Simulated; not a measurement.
# CaF₂: the dielectric function

Fluorite (CaF₂) in the cubic space group Fm3̄m, with a = 5.462 Å. The run used PBE, for independent particles, on a mesh of 10 × 10 × 10 k-points with the bands interpolated in between, with Gaussian lines of 0.17 eV full width.

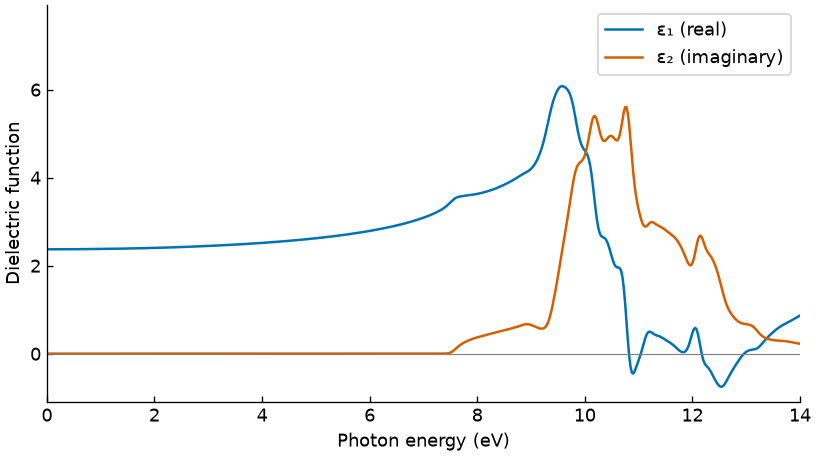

The curve of ε₁ starts from ε∞ = 2.37, which gives a refractive index of 1.54 for light well below the gap. ε₂ is largest at 10.8 eV (5.60) and almost as large at 10.2 eV, with a further clear peak at 12.1 eV. ε₁ first turns negative at 10.8 eV. The smallest vertical gap is 7.55 eV; what little ε₂ shows below it comes from the line width.

The attraction between electron and hole is left out; with a gap this wide it binds excitons that shape the first part of a measured spectrum. Local fields are left out too. The smallest gap of all, 7.30 eV, is indirect; the weak absorption that sets in there needs phonons and is missing here. PBE as a rule gives too small gaps, so direct absorption probably starts at a higher energy in the real crystal.

Unless a measurement is named, the values are calculated.

Run time: 5.2 s on 4 threads of Arm Neoverse V2, shared host (SCF, optical response and bands, PBE, CaF2, 3 atoms, k-mesh 7×7×7, cutoff 420 eV, dense mesh 10×10×10).
